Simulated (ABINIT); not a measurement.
# Te2Mo (P6_3/mmc): G0W0 in ABINIT against the screening cutoff in the self-energy, part 2 of 2

Wanted: the cheapest screening cutoff in the self-energy that holds the gap of Te2Mo (P6_3/mmc).

ABINIT 10.8.3; PBE and many-body steps on it, plane waves. Known limits of the many-body steps: not at the basis limit; exchange with frozen shells missing; no spin-orbit coupling; coarse k mesh.

So far. Step 5 (2.3 Ha): The gap on the mesh goes from 0.96 eV to 1.44 eV, a correction of +0.49 eV. Step 6 (3.2 Ha): Against the run before, the gap moves by +0.032 eV.

### Step 7. 4.9 Ha

Level of this step: G0W0 on PBE, plane waves, norm-conserving pseudopotentials (ABINIT).

run.abi

```
acell 3*1.0 Angstrom
rprim 
  3.518200000003 -0.000000000001 0.000000000000
  -1.759100000001 3.046850575598 0.000000000000
  0.000000000000 0.000000000000 13.973600000000
ntypat 2
znucl 52 42
natom 6
typat 1 1 1 1 2 2
xred 
  0.333333333333 0.666666666667 0.621000000000
  0.666666666667 0.333333333333 0.121000000000
  0.333333333333 0.666666666667 0.879000000000
  0.666666666667 0.333333333333 0.379000000000
  0.333333333333 0.666666666667 0.250000000000
  0.666666666667 0.333333333333 0.750000000000
pp_dirpath "pseudos"
pseudos "Te.upf, Mo.upf"
ecut 36
ngkpt 3 3 1
nshiftk 1
shiftk 0 0 0
kptopt 1
chksymbreak 0
istwfk *1
occopt 1
irdwfk 1
optdriver 4
nband 386
gwcalctyp 0
ecutsigx 36
symsigma 1
nkptgw 2
kptgw 
  0.0000000000 0.0000000000 0.0000000000
  0.3333333333 0.3333333333 0.0000000000
bdgw 
  45 48
  45 48
ecuteps 4.9
irdscr 1
ppmodel 1
indata_prefix "in"
outdata_prefix "out"
tmpdata_prefix "tmp"
```

Run with:

```console
> OMP_NUM_THREADS=1 mpirun -n 8 abinit run.abi > log
```

The program printed:

```text
.Version 10.8.3 of ABINIT. v10.8.2 released Aug 2026.

 Symmetries : space group P6_3/m m c (#194); Bravais hP (primitive hexag.)
[... echo of the input left out ...]
== DATASET  1 ==================================================================
-   mpi_nproc: 8, omp_nthreads: 1 (-1 if OMP is not activated)

--- !DatasetInfo
iteration_state: {dtset: 1, }
dimensions: {natom: 6, nkpt: 3, mband: 386, nsppol: 1, nspinor: 1, nspden: 1, mpw: 10515, }
cutoff_energies: {ecut:  36.0, pawecutdg:  -1.0, }
[...]
Band     E0 <VxcDFT>   SigX SigC(E0)      Z dSigC/dE  Sig(E)    E-E0       E
[...]
47   8.943 -16.955 -12.267  -4.206   0.764  -0.309 -16.587   0.368   9.311
       48   8.943 -16.955 -12.267  -4.206   0.764  -0.309 -16.587   0.368   9.311

== END DATASET(S) ==============================================================
================================================================================

 -outvars: echo values of variables after computation  --------
           etotal      0.0000000000E+00
            nband         386
             nkpt           3
          spgroup         194
 [... the other variables as echoed above ...]

 Calculation completed.
```

It took 46 s on 8 MPI ranks of Intel Xeon Platinum 8488C (Sapphire Rapids), shared host; peak memory 2.7 GiB.

Numbers from this step:

| Item | Value |
| --- | --- |
| G0W0 gap on the points computed | 1.495 eV |
| starting gap on the mesh | 0.9565 eV |
| k of the valence top | 0.3333, 0.3333, 0 |
| k of the conduction bottom | 0.3333, 0.3333, 0 |
| least direct G0W0 gap on the computed points | 1.495 eV |

Against the run before, the gap moves by +0.019 eV.

### Step 8. 6.5 Ha

run.abi, as its differences from that of step 7:

```diff
@@ -39,3 +39,3 @@
   45 48
-ecuteps 4.9
+ecuteps 6.5
 irdscr 1
```

The program printed:

```text
.Version 10.8.3 of ABINIT. v10.8.2 released Aug 2026.

 Symmetries : space group P6_3/m m c (#194); Bravais hP (primitive hexag.)
[... echo of the input left out ...]
== DATASET  1 ==================================================================
-   mpi_nproc: 8, omp_nthreads: 1 (-1 if OMP is not activated)

--- !DatasetInfo
iteration_state: {dtset: 1, }
dimensions: {natom: 6, nkpt: 3, mband: 386, nsppol: 1, nspinor: 1, nspden: 1, mpw: 10515, }
cutoff_energies: {ecut:  36.0, pawecutdg:  -1.0, }
[...]
Band     E0 <VxcDFT>   SigX SigC(E0)      Z dSigC/dE  Sig(E)    E-E0       E
[...]
47   8.943 -16.955 -12.267  -4.208   0.762  -0.312 -16.589   0.365   9.309
       48   8.943 -16.955 -12.267  -4.208   0.762  -0.312 -16.589   0.365   9.309

== END DATASET(S) ==============================================================
================================================================================

 -outvars: echo values of variables after computation  --------
           etotal      0.0000000000E+00
            nband         386
             nkpt           3
          spgroup         194
 [... the other variables as echoed above ...]

 Calculation completed.
```

It took 81 s on 8 MPI ranks; peak memory 3.4 GiB.

Numbers from this step:

```yaml
g0w0_gap_on_the_points_computed: 1.502 eV
starting_gap_on_the_mesh: 0.9565 eV
k_of_the_valence_top: 0, 0, 0
k_of_the_conduction_bottom: 0.3333, 0.3333, 0
least_direct_g0w0_gap_on_the_computed_points: 1.502 eV
```

Against the run before, the gap moves by +0.007 eV.

### Step 9. The runs together

Times are wall times on 8 MPI ranks of Intel Xeon Platinum 8488C (Sapphire Rapids), shared host, good to a factor of about two. A run's time includes the screening step that it read.

| run | mesh | bands | screening cutoff (eV) | DFT gap (eV) | gap on the mesh (eV) | direct (eV) | ε∞ used | time |
| --- | --- | --- | --- | --- | --- | --- | --- | --- |
| 0.7 Ha | 3×3×1 | 386 | 19 | 0.956 | 1.571 | 1.591 | 20.28 | 4.6 min |
| 1.3 Ha | 3×3×1 | 386 | 35.4 | 0.956 | 1.452 | 1.484 | 20.28 | 4.6 min |
| 2.3 Ha | 3×3×1 | 386 | 62.6 | 0.956 | 1.444 | 1.475 | 20.28 | 4.6 min |
| 3.2 Ha | 3×3×1 | 386 | 87.1 | 0.956 | 1.476 | 1.476 | 20.28 | 4.6 min |
| 4.9 Ha | 3×3×1 | 386 | 133.3 | 0.956 | 1.495 | 1.495 | 20.28 | 5.2 min |
| 6.5 Ha | 3×3×1 | 386 | 176.9 | 0.956 | 1.502 | 1.502 | 20.28 | 5.7 min |

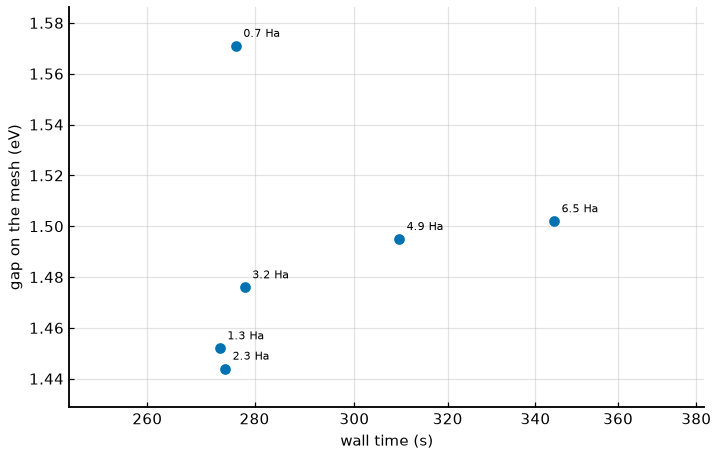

Result against wall time.

### Step 10. Results

| Quantity | Value |
| --- | --- |
| 0.7 Ha | 1.571 eV |
| 1.3 Ha | 1.452 eV |
| 2.3 Ha | 1.444 eV |
| 3.2 Ha | 1.476 eV |
| 4.9 Ha | 1.495 eV |
| 6.5 Ha | 1.502 eV |
| known limits | not at the basis limit; exchange with frozen shells missing; no spin-orbit coupling; coarse k mesh |

The setting moved: screening cutoff in the self-energy. From 0.7 Ha to 6.5 Ha the gap moves by −0.07 eV, not steadily: it passes through 1.44 eV. It holds to 0.03 eV from 3.2 Ha on. Bands and screening cutoff are coupled, so a series along one setting does not show full convergence. Bands and cutoff are finite, so the gap is not at the basis limit. The miss can reach some tenths of an eV and take either sign; the mesh is an error of its own. In the G0W0 runs levels were corrected at 2 k points alone, so a gap called «on the mesh» is the least over those, and an edge elsewhere would be missed. The 3×3×1 mesh is coarse for this cell, which bears on the long-range parts of exchange and screening. The norm-conserving file of at least one element keeps a d shell over frozen s and p shells of the same row. Exchange with those shells is missing from the self-energy, an error of 0.3 to 0.9 eV in cases checked, whose sign depends on which edge lies on those atoms. The many-body steps are scalar-relativistic: spin-orbit coupling is not in them.

[Paths, hosts, dates, memory and timing lines, banners, echoed tables and standing remarks are left out of the program output.]

[Logs are printed without paths, hosts, clocks, repeated set-up lines and the standing remarks that a program may print on its own settings, such as how far it seeks lower states.]

[Runs of the session that timed out or met a known fault of the program may be left out.]

[Hosts, paths, dates, database ids (printed as entryN), source tags and the programs' standing remarks are cut or masked in the printed files.]

[G0W0 gaps are taken among the corrected bands and points alone; a level outside them can change the order at an edge.]

[Where the unnamed code stands beside ABINIT at settings called matched, ABINIT's density can come from a denser mesh and the files from another edition; pairs whose starting gaps differed by over 0.03 eV were left out, so agreement reads better than it is.]
